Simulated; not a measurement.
# Levels of theory for the phonons of HgTe (Coloradoite, F-43m), part 2 of 3

Which level is worth its cost for the vibrations of HgTe (Coloradoite, F-43m)?

DFT PBEsol, scalar-relativistic, plane waves, PAW; PAW set soft_1 (the session's first sound run).

So far. Step 3 (Relaxing to small forces for the phonons): The forces vanish by symmetry and the pressure is -0.002 GPa, within the tolerances set. The cell now holds 34.48 Å³/atom.

The database entry behind the starting cell differs from later determinations by our own check (about 0.5 % short), so it need not match the best structure at ambient conditions.

**4. Phonons at this level, cutoff 420 eV, spin none**

Phonons at the base level, against which the other rungs are read.

File input.yaml:

```yaml
crystal:
  lattice:
    - [0.0, 3.2547511903, 3.2547511903]
    - [3.2547511903, 0.0, 3.2547511903]
    - [3.2547511903, 3.2547511903, 0.0]
  atoms:
    - { symbol: Hg, position: [0.0, 0.0, 0.0] }
    - { symbol: Te, position: [0.25, 0.25, 0.25] }
kpoints:
  mp_grid: { grid: [12, 12, 12] }
hamiltonian:
  xc: pbesol
  pseudopotentials: { kind: paw, paw: { folder: soft_1 }, xc_functional: pbe }
scf:
  occupations: { method: methfessel_paxton, width: 0.2 }
output:
  eigenvalues: true
phonons:
  method: dfpt
```

Command:

```bash
dft run input.yaml --threads 4 --pin off --max-ram 16384MiB --backend cpu --events-out ev --progress --plain --runs-dir out
```

Numbers of over 12 decimals in the logs are rounded to 6 here.

What it wrote:

```text
zone centre: on kpoints.mp_grid the ground state, and the responses unless they are solved on pairs of k-points, stand on 163 of the mesh's 1728 k-points, reduced under 8 symmetry operations, with k and −k counted as one. Each operation leaves every solved displacement unchanged or reverses it
[...]
Crystal: 2 atoms, lattice volume = 68.958 Å³
Basis set: ecut = 420 eV, 1363 PW (Γ), exchange–correlation on 64×64×64 points (8 copies of the dense FFT grid, shifted against one another)
Bands: 22, of which v1, the nominal top of the filled ones, is band 18 counted from 1 (17 counted from 0)
Symmetry: 24 space group operations
k-points: 163 of 1728 (irreducible under 8 space group operations, time reversal used)
[...]
SCF iter   1: F=—  HF=-20571.975001 eV  |F-HF|=—  |Δ(HF+E_count)|=         —  Δρ=2.09e-2  dr2=4.13e-1  ethr=3.10e-3  ⟨swp⟩=7.0  Hψ=17534  notcnv=0
[...]
SCF iter  10: F=-20571.861541 eV  HF=-20571.861541 eV  |F-HF|=3.64e-12  |Δ(HF+E_count)|=  6.91e-11  S|Δr|=    0.00e0  Δρ=5.31e-8  dr2=1.71e-12  ethr=1.00e-12  ⟨swp⟩=8.4  Hψ=20832  notcnv=0
SCF 1 converged in 10 iterations: F = -20571.861541 eV  dr2 = 1.71e-12
[...]
DFPT response loops at Γ: preconditioner auto → none (partly filled bands, converged f_vac=0.183); β = 0.50; Broyden in place of MSR1
SCF converged after 10 iterations
[...]
Free energy (F): -20571.861541 eV
[...]
Internal energy: -20571.862155 eV  (E = F + TS)
E sigma→0 (E₀):  -20571.861694 eV
Entropy (-TS):   0.000615 eV (0.307 meV/atom)
Fermi energy:    8.285799 eV
[...]
--- Band table (eV; the first three rows and the last of 163) ---
  k-point 0: bands = [... 14 lower, 1.5342, 7.3836, 8.2398, 8.2398, 8.2398, 12.4786, 12.4786, 12.4786]
  k-point 1: bands = [... 14 lower, 1.5331, 6.8066, 8.1609, 8.1609, 8.6274, 12.3643, 12.5863, 12.5863]
  k-point 2: bands = [... 14 lower, 1.5315, 5.8662, 7.9611, 7.9611, 8.9765, 12.4613, 12.8434, 12.8434]
  k-point 162: bands = [... 14 lower, 2.1156, 2.8131, 5.6583, 5.7579, 11.2826, 12.8046, 13.4497, 14.3511]
--- Phonons (Γ-DFPT): 2 representative perturbations + reference, on 163 of 1728 k-points (Σ response iterations 6) ---
  k mesh reduced under 8 symmetry operations, with k and −k counted as one. Each operation leaves every solved displacement unchanged or reverses it
  ASR residual: 1.205e-4 → 0.000e0 eV/Å²; symmetrization residual: 1.353e-5 eV/Å²
  ASR residual per site (eV/Å²): 1.21e-4 1.11e-4
  Γ frequencies (cm⁻¹): 0.00 0.00 0.00 108.76 108.76 108.76
  non-analytic LO–TO correction: not included (Born effective charges unavailable; polar crystals: no LO–TO splitting at Γ)
```

Elapsed: 23 s, on 4 threads of Arm Neoverse V1, shared host; peak memory 0.88 GiB.

In the SCF lines HF is the Harris–Foulkes energy and dr2 the Hartree energy of the density residual, in eV; the loop may stop once dr2 is under the threshold and the program's other checks hold. Hψ counts applications of the Hamiltonian.

This step gave:

```yaml
sum_rule_residual_before_enforcement: 1.21e-4 eV/Å²
point_group: -43m
highest_optical_mode_at_the_zone_centre_no_lo_to_term: 108.8 cm⁻¹
lowest_optical_zone_centre_mode: 108.8 cm⁻¹
```

Patterns of degenerate modes are one choice out of their space. Modes at Γ, with each element's share of the kinetic energy:

| mode | frequency (cm⁻¹) | symmetry | Hg % | Te % |
| --- | --- | --- | --- | --- |
| 1 | 0.0 | acoustic | 61 | 39 |
| 2 | 0.0 | acoustic | 61 | 39 |
| 3 | 0.0 | acoustic | 61 | 39 |
| 4 | 108.8 | T2 | 39 | 61 |
| 5 | 108.8 | T2 | 39 | 61 |
| 6 | 108.8 | T2 | 39 | 61 |

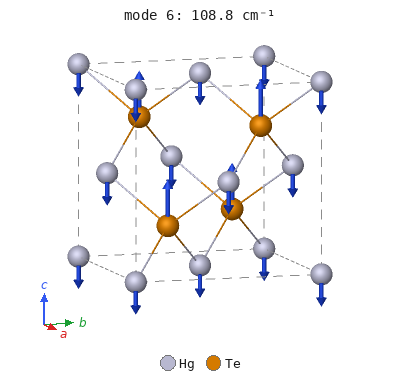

Displacement patterns of mode 6 at Γ; arrows are exaggerated. Bonds to atoms that aren't drawn are left out. Some periodic images of atoms are drawn too.

Acoustic zeros apart, the lowest mode solved is real, 109 cm⁻¹.

**5. Relaxation at the next level, cutoff 420 eV, spin none**

LDA is the simplest rung. It overbinds, so a smaller cell is to be expected. The cell is relaxed at this level first, starting from the base cell; the level goes from PBEsol, PAW; PAW set soft_1 to LDA, PAW; PAW set soft_1.

This step: DFT LDA, scalar-relativistic, plane waves, PAW; PAW set soft_1.

input.yaml, the sections that differ from step 4:

```yaml
hamiltonian:
  xc: lda
  pseudopotentials: { kind: paw, paw: { folder: soft_1 }, xc_functional: pbe }
output:
  forces: true
  stress: true
  eigenvalues: true
relax:
  adjacent_minimum: "off"
  f_tol: 0.001
  max_steps: 60
  cell: { stress_tol: 0.01 }
# crystal, kpoints, scf: as in step 4
# phonons: removed
```

What it wrote:

```text
[...]
Crystal: 2 atoms, lattice volume = 68.958 Å³
Basis set: ecut = 420 eV, 1363 PW (Γ)
Bands: 22, of which v1, the nominal top of the filled ones, is band 18 counted from 1 (17 counted from 0)
Symmetry: 24 space group operations
[...]
k-points: 72 of 1728 (time reversal used)
[...]
k-point 71: bands = [... 14 lower, 2.3743, 2.9480, 5.8436, 5.9774, 11.7007, 13.1137, 13.7840, 14.6558]
--- Relaxed structure (4 steps of the walk, 4 accepted, 1 SCFs on fresh bases) ---
[...]
cell:  # Å, volume = 66.6089 Å³
    - [0, 3.217368, 3.217368]
    - [3.217368, 0, 3.217368]
    - [3.217368, 3.217368, 0]
  atoms:
    - { symbol: Hg, position: [0, 0, 0] }
    - { symbol: Te, position: [0.25, 0.25, 0.25] }
[key lines of the parts left out:]
SCF converged after 7 iterations
Free energy (F): -20351.574025 eV
Fermi energy:    8.657681 eV
P = ⅓ Tr σ = -0.0034 GPa (-0.034 kbar)
```

Elapsed: 16 s, on 4 threads; peak memory 0.46 GiB; 59 s of CPU time.

The steps of the relaxation:

| step | energy less that of the first step (eV) | largest force component (eV/Å) | pressure (GPa) | volume (Å³) |
| --- | --- | --- | --- | --- |
| 1 | 0.0000 | 0.0000 | -1.51 | 68.96 |
| 2 | -0.0085 | 0.0000 | 0.98 | 65.32 |
| 3 | -0.0120 | 0.0000 | -0.07 | 66.70 |
| 4 | -0.0120 | 0.0000 | 0.00 | 66.61 |
| 5* | -0.0115 | 0.0000 | 0.00 | 66.61 |

Relaxation steps marked * repeat the geometry before them on a plane-wave basis chosen anew for their cell, so energy and pressure can jump there.

The run keeps the 24 symmetry operations that it works with, so distortions that break them were not tested.

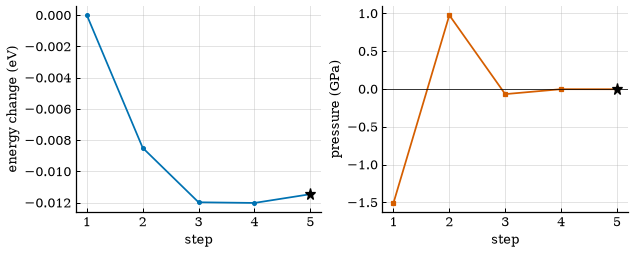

Energy and pressure along the relaxation. Stars mark steps on a basis chosen anew.

| conventional cell, symmetrised | before | after | change |
| --- | --- | --- | --- |
| a (Å) | 6.510 | 6.435 | -1.1 % |
| b (Å) | 6.510 | 6.435 | -1.1 % |
| c (Å) | 6.510 | 6.435 | -1.1 % |
| volume (Å³/atom) | 34.48 | 33.30 | -3.4 % |

Final coordinates:

```cif
data_structure
_symmetry_space_group_name_H-M 'P 1'
_symmetry_Int_Tables_number 1
_cell_length_a 4.5500
_cell_length_b 4.5500
_cell_length_c 4.5500
_cell_angle_alpha 60.000
_cell_angle_beta 60.000
_cell_angle_gamma 60.000
_cell_volume 66.61
loop_
_atom_site_label
_atom_site_type_symbol
_atom_site_fract_x
_atom_site_fract_y
_atom_site_fract_z
_atom_site_occupancy
Hg1 Hg 0.00000 0.00000 0.00000 1
Te2 Te 0.25000 0.25000 0.25000 1
```

This step gave:

```yaml
pressure: -0.003367 GPa
volume_per_atom: 33.30 Å³
```

The volume is 33.30 Å³/atom, -3.4 % against the base level.

The cell shrank by 3.4 % in volume.

**6. Phonons at this level, cutoff 420 eV, spin none (run 2)**

Phonons at this level's own cell.

input.yaml, the sections that differ from step 5:

```yaml
crystal:
  lattice:
    - [0.0, 3.2173679737, 3.2173679737]
    - [3.2173679737, 0.0, 3.2173679737]
    - [3.2173679737, 3.2173679737, 0.0]
  atoms:
    - { symbol: Hg, position: [0.0, 0.0, 0.0] }
    - { symbol: Te, position: [0.25, 0.25, 0.25] }
output:
  eigenvalues: true
phonons:
  method: dfpt
# kpoints, hamiltonian, scf: as in step 5
# relax: removed
```

What it wrote:

```text
[...]
Crystal: 2 atoms, lattice volume = 66.609 Å³
Basis set: ecut = 420 eV, 1291 PW (Γ), exchange–correlation on 64×64×64 points (8 copies of the dense FFT grid, shifted against one another)
Bands: 22, of which v1, the nominal top of the filled ones, is band 18 counted from 1 (17 counted from 0)
Symmetry: 24 space group operations
k-points: 163 of 1728 (irreducible under 8 space group operations, time reversal used)
[...]
k-point 1: bands = [... 14 lower, 1.7440, 7.1268, 8.5265, 8.5265, 8.9902, 12.6570, 12.8928, 12.8928]
  k-point 2: bands = [... 14 lower, 1.7420, 6.1555, 8.3112, 8.3112, 9.3194, 12.7672, 13.1621, 13.1621]
  k-point 162: bands = [... 14 lower, 2.3743, 2.9480, 5.8436, 5.9774, 11.7007, 13.1137, 13.7840, 14.6558]
[...]
ASR residual: 6.807e-5 → 0.000e0 eV/Å²; symmetrization residual: 1.703e-5 eV/Å²
  ASR residual per site (eV/Å²): 1.40e-5 6.81e-5
  Γ frequencies (cm⁻¹): 0.00 0.00 0.00 115.44 115.44 115.44
[...]
[key lines of the parts left out:]
SCF converged after 10 iterations
Free energy (F): -20351.574025 eV
Fermi energy:    8.657681 eV
```

Wall time 22 s (4 threads); peak memory 0.83 GiB.

The highest optical mode at the zone centre (no LO-TO term) is 115.4 cm⁻¹, +6.7 cm⁻¹ against the base run, at a volume -3.4 % from the base.

**7. Relaxation at the next level, cutoff 420 eV, spin none (run 2)**

PBE is the common GGA; it tends to give cells a little large. The cell is relaxed at this level first, starting from the base cell; the level goes from PBEsol, PAW; PAW set soft_1 to PBE, PAW; PAW set soft_1.

This step: DFT PBE, scalar-relativistic, plane waves, PAW; PAW set soft_1.

File input.yaml:

```yaml
crystal:
  lattice:
    - [0.0, 3.2547511903, 3.2547511903]
    - [3.2547511903, 0.0, 3.2547511903]
    - [3.2547511903, 3.2547511903, 0.0]
  atoms:
    - { symbol: Hg, position: [0.0, 0.0, 0.0] }
    - { symbol: Te, position: [0.25, 0.25, 0.25] }
kpoints:
  mp_grid: { grid: [12, 12, 12] }
hamiltonian:
  xc: pbe
  pseudopotentials: { kind: paw, paw: { folder: soft_1 } }
scf:
  occupations: { method: methfessel_paxton, width: 0.2 }
output:
  forces: true
  stress: true
  eigenvalues: true
relax:
  adjacent_minimum: "off"
  f_tol: 0.001
  max_steps: 60
  cell: { stress_tol: 0.01 }
```

What it wrote:

```text
[...]
Crystal: 2 atoms, lattice volume = 68.958 Å³
Basis set: ecut = 420 eV, 1363 PW (Γ), exchange–correlation on 64×64×64 points (8 copies of the dense FFT grid, shifted against one another)
Bands: 22, of which v1, the nominal top of the filled ones, is band 18 counted from 1 (17 counted from 0)
Symmetry: 24 space group operations
[...]
k-points: 72 of 1728 (time reversal used)
[...]
k-point 71: bands = [... 14 lower, 1.4411, 2.3846, 5.1722, 5.2163, 10.3030, 12.1048, 12.6676, 13.6972]
--- Relaxed structure (4 steps of the walk, 4 accepted, 1 SCFs on fresh bases) ---
[...]
cell:  # Å, volume = 73.5362 Å³
    - [0, 3.325246, 3.325246]
    - [3.325246, 0, 3.325246]
    - [3.325246, 3.325246, 0]
  atoms:
    - { symbol: Hg, position: [0, 0, 0] }
    - { symbol: Te, position: [0.25, 0.25, 0.25] }
[key lines of the parts left out:]
SCF converged after 8 iterations
Free energy (F): -20795.962555 eV
Fermi energy:    7.455626 eV
P = ⅓ Tr σ = -0.0003 GPa (-0.003 kbar)
```

The job ended after 17 s (4 threads; peak memory 0.49 GiB).

The steps of the relaxation:

| step | energy less that of the first step (eV) | largest force component (eV/Å) | pressure (GPa) | volume (Å³) |
| --- | --- | --- | --- | --- |
| 1 | 0.0000 | 0.0000 | 2.60 | 68.96 |
| 2 | -0.0281 | 0.0000 | -0.85 | 75.55 |
| 3 | -0.0338 | 0.0000 | -0.12 | 73.81 |
| 4 | -0.0339 | 0.0000 | 0.01 | 73.54 |
| 5* | -0.0348 | 0.0000 | 0.00 | 73.54 |

Relaxation steps marked * repeat the geometry before them on a plane-wave basis chosen anew for their cell, so energy and pressure can jump there.

The run keeps the 24 symmetry operations that it works with, so distortions that break them were not tested.

| conventional cell, symmetrised | before | after | change |
| --- | --- | --- | --- |
| a (Å) | 6.510 | 6.650 | +2.2 % |
| b (Å) | 6.510 | 6.650 | +2.2 % |
| c (Å) | 6.510 | 6.650 | +2.2 % |
| volume (Å³/atom) | 34.48 | 36.77 | +6.6 % |

The relaxed structure:

```xyz
2
Lattice="0.0000 3.3252 3.3252 3.3252 0.0000 3.3252 3.3252 3.3252 0.0000" Properties=species:S:1:pos:R:3 pbc="T T T"
Hg    0.0000    0.0000    0.0000
Te    1.6626    1.6626    1.6626
```

The volume is 36.77 Å³/atom, +6.6 % against the base level.

The cell grew by 6.6 % in volume.

**8. Phonons at this level, cutoff 420 eV, spin none (run 3)**

Phonons at this level's own cell.

input.yaml, the sections that differ from step 7:

```yaml
crystal:
  lattice:
    - [0.0, 3.3252460801, 3.3252460801]
    - [3.3252460801, 0.0, 3.3252460801]
    - [3.3252460801, 3.3252460801, 0.0]
  atoms:
    - { symbol: Hg, position: [0.0, 0.0, 0.0] }
    - { symbol: Te, position: [0.25, 0.25, 0.25] }
output:
  eigenvalues: true
phonons:
  method: dfpt
# kpoints, hamiltonian, scf: as in step 7
# relax: removed
```

What it wrote:

```text
[...]
Crystal: 2 atoms, lattice volume = 73.536 Å³
Basis set: ecut = 420 eV, 1459 PW (Γ), exchange–correlation on 64×64×64 points (8 copies of the dense FFT grid, shifted against one another)
Bands: 22, of which v1, the nominal top of the filled ones, is band 18 counted from 1 (17 counted from 0)
Symmetry: 24 space group operations
k-points: 163 of 1728 (irreducible under 8 space group operations, time reversal used)
[...]
k-point 1: bands = [... 14 lower, 0.9542, 5.9778, 7.3418, 7.3418, 7.7611, 11.6930, 11.8928, 11.8928]
  k-point 2: bands = [... 14 lower, 0.9531, 5.1234, 7.1702, 7.1702, 8.1219, 11.7579, 12.1256, 12.1256]
  k-point 162: bands = [... 14 lower, 1.4411, 2.3846, 5.1722, 5.2163, 10.3030, 12.1048, 12.6676, 13.6972]
[...]
ASR residual: 6.140e-5 → 0.000e0 eV/Å²; symmetrization residual: 3.084e-5 eV/Å²
  ASR residual per site (eV/Å²): 6.14e-5 5.69e-5
  Γ frequencies (cm⁻¹): 0.00 0.00 0.00 96.25 96.25 96.25
[...]
[key lines of the parts left out:]
SCF converged after 10 iterations
Free energy (F): -20795.962555 eV
Fermi energy:    7.455626 eV
```

The job ended after 25 s (4 threads; peak memory 0.91 GiB).

Patterns of degenerate modes are one choice out of their space. Modes at Γ, with each element's share of the kinetic energy:

| mode | frequency (cm⁻¹) | symmetry | Hg % | Te % |
| --- | --- | --- | --- | --- |
| 1 | 0.0 | acoustic | 61 | 39 |
| 2 | 0.0 | acoustic | 61 | 39 |
| 3 | 0.0 | acoustic | 61 | 39 |
| 4 | 96.2 | T2 | 39 | 61 |
| 5 | 96.2 | T2 | 39 | 61 |
| 6 | 96.2 | T2 | 39 | 61 |

The highest optical mode at the zone centre (no LO-TO term) is 96.2 cm⁻¹, -12.5 cm⁻¹ against the base run, at a volume +6.6 % from the base.

**9. Relaxation at the next level, cutoff 420 eV, spin none (run 3)**

PBE is the common GGA; it tends to give cells a little large. A dispersion correction is added, which pulls weakly bound parts together and so changes the cell and the soft modes. The cell is relaxed at this level first, starting from the base cell; the level goes from PBEsol, PAW; PAW set soft_1 to PBE+D3(BJ), PAW; PAW set soft_1. More than one thing changes, so a shift can't be laid on one alone.

This step: DFT PBE+D3(BJ), scalar-relativistic, plane waves, PAW; PAW set soft_1.

File input.yaml:

```yaml
crystal:
  lattice:
    - [0.0, 3.2547511903, 3.2547511903]
    - [3.2547511903, 0.0, 3.2547511903]
    - [3.2547511903, 3.2547511903, 0.0]
  atoms:
    - { symbol: Hg, position: [0.0, 0.0, 0.0] }
    - { symbol: Te, position: [0.25, 0.25, 0.25] }
kpoints:
  mp_grid: { grid: [12, 12, 12] }
hamiltonian:
  xc: pbe
  dispersion: d3bj
  pseudopotentials: { kind: paw, paw: { folder: soft_1 } }
scf:
  occupations: { method: methfessel_paxton, width: 0.2 }
output:
  forces: true
  stress: true
  eigenvalues: true
relax:
  adjacent_minimum: "off"
  f_tol: 0.001
  max_steps: 60
  cell: { stress_tol: 0.01 }
```

What it wrote:

```text
[...]
Crystal: 2 atoms, lattice volume = 68.958 Å³
Basis set: ecut = 420 eV, 1363 PW (Γ), exchange–correlation on 64×64×64 points (8 copies of the dense FFT grid, shifted against one another)
Bands: 22, of which v1, the nominal top of the filled ones, is band 18 counted from 1 (17 counted from 0)
Symmetry: 24 space group operations
[...]
k-points: 72 of 1728 (time reversal used)
[...]
k-point 71: bands = [... 14 lower, 2.0395, 2.8348, 5.6639, 5.7437, 11.1511, 12.7951, 13.4124, 14.3652]
--- Relaxed structure (4 steps of the walk, 4 accepted, 1 SCFs on fresh bases) ---
[...]
cell:  # Å, volume = 70.1068 Å³
    - [0, 3.272730, 3.272730]
    - [3.272730, 0, 3.272730]
    - [3.272730, 3.272730, 0]
  atoms:
    - { symbol: Hg, position: [0, 0, 0] }
    - { symbol: Te, position: [0.25, 0.25, 0.25] }
[key lines of the parts left out:]
SCF converged after 7 iterations
Free energy (F): -20796.633332 eV
Fermi energy:    8.175424 eV
P = ⅓ Tr σ = -0.0010 GPa (-0.010 kbar)
```

The job ended after 16 s (4 threads; peak memory 0.48 GiB; 62 s of CPU time).

Step by step:

| step | energy less that of the first step (eV) | largest force component (eV/Å) | pressure (GPa) | volume (Å³) |
| --- | --- | --- | --- | --- |
| 1 | 0.0000 | 0.0000 | 0.69 | 68.96 |
| 2 | -0.0015 | 0.0000 | -0.31 | 70.66 |
| 3 | -0.0022 | 0.0000 | -0.01 | 70.13 |
| 4 | -0.0022 | 0.0000 | 0.00 | 70.11 |
| 5* | -0.0024 | 0.0000 | 0.00 | 70.11 |

Relaxation steps marked * repeat the geometry before them on a plane-wave basis chosen anew for their cell, so energy and pressure can jump there.

The run keeps the 24 symmetry operations that it works with, so distortions that break them were not tested.

| conventional cell, symmetrised | before | after | change |
| --- | --- | --- | --- |
| a (Å) | 6.510 | 6.545 | +0.6 % |
| b (Å) | 6.510 | 6.545 | +0.6 % |
| c (Å) | 6.510 | 6.545 | +0.6 % |
| volume (Å³/atom) | 34.48 | 35.05 | +1.7 % |

Final coordinates:

```cif
data_structure
_symmetry_space_group_name_H-M 'P 1'
_symmetry_Int_Tables_number 1
_cell_length_a 4.6283
_cell_length_b 4.6283
_cell_length_c 4.6283
_cell_angle_alpha 60.000
_cell_angle_beta 60.000
_cell_angle_gamma 60.000
_cell_volume 70.11
loop_
_atom_site_label
_atom_site_type_symbol
_atom_site_fract_x
_atom_site_fract_y
_atom_site_fract_z
_atom_site_occupancy
Hg1 Hg 0.00000 0.00000 0.00000 1
Te2 Te 0.25000 0.25000 0.25000 1
```

The volume is 35.05 Å³/atom, +1.7 % against the base level.

The cell grew by 1.7 % in volume.

**10. Phonons at this level, cutoff 420 eV, spin none (run 4)**

Phonons at this level's own cell.

input.yaml, the sections that differ from step 9:

```yaml
crystal:
  lattice:
    - [0.0, 3.2727297979, 3.2727297979]
    - [3.2727297979, 0.0, 3.2727297979]
    - [3.2727297979, 3.2727297979, 0.0]
  atoms:
    - { symbol: Hg, position: [0.0, 0.0, 0.0] }
    - { symbol: Te, position: [0.25, 0.25, 0.25] }
output:
  eigenvalues: true
phonons:
  method: dfpt
# kpoints, hamiltonian, scf: as in step 9
# relax: removed
```

What it wrote:

```text
[...]
Crystal: 2 atoms, lattice volume = 70.107 Å³
Basis set: ecut = 420 eV, 1363 PW (Γ), exchange–correlation on 64×64×64 points (8 copies of the dense FFT grid, shifted against one another)
Bands: 22, of which v1, the nominal top of the filled ones, is band 18 counted from 1 (17 counted from 0)
Symmetry: 24 space group operations
k-points: 163 of 1728 (irreducible under 8 space group operations, time reversal used)
[...]
ASR residual: 9.516e-5 → 0.000e0 eV/Å²; symmetrization residual: 7.947e-6 eV/Å²
  pairwise dispersion correction: d3bj (s6 = 1.0, s8 = 0.7875, a1 = 0.4289, a2_bohr = 4.4407), with the weights of each atom's references fixed at the reference crystal's, and the forces and stress that the weights' published response gives there kept as a pressure on the atom's counted neighbours (hamiltonian.dispersion)
  ASR residual per site (eV/Å²): 9.52e-5 8.54e-5
  Γ frequencies (cm⁻¹): 0.00 0.00 0.00 107.67 107.67 107.67
[...]
[key lines of the parts left out:]
SCF converged after 10 iterations
Free energy (F): -20796.633332 eV
Fermi energy:    8.175424 eV
```

Run time: 23 s. Hardware: 4 threads; peak memory 0.88 GiB.

The highest optical mode at the zone centre (no LO-TO term) is 107.7 cm⁻¹, -1.1 cm⁻¹ against the base run, at a volume +1.7 % from the base.

[end of part 2 of 3]

[Logs are printed without paths, hosts, clocks, repeated set-up lines and the standing remarks that a program may print on its own settings, such as how far it seeks lower states.]

[Hosts, paths, dates, database ids (printed as entryN), source tags and the programs' standing remarks are cut or masked in the printed files.]
